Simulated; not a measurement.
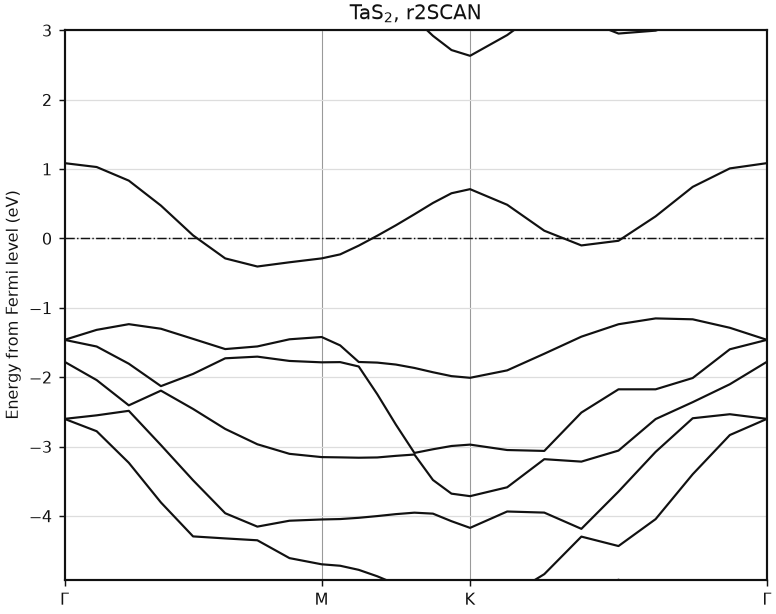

Band structure. Energies are counted from the Fermi level.

System: TaS₂ (slab), 3 atoms in the cell.

Level of theory: DFT r2SCAN, scalar-relativistic, plane waves, PAW, no spin polarisation, 15×15×1 k mesh, Gaussian smearing of 0.1 eV.

Does this material conduct, going by its bands?

A metal: 1 band crosses the Fermi level along this path.

On which lines of the path do bands cross the Fermi level?

Bands cross the Fermi level on every line of the path.

Which levels at Γ lie nearest to the Fermi level?

At Γ the nearest levels lie 1.46 eV below and 1.09 eV above the Fermi level.

Spin-orbit coupling is left out, which matters for Ta.

Time and hardware: the r2SCAN single point behind this (3 atoms in its input) took 33 s (wall time) on one thread (processor not recorded). The program was a development build.
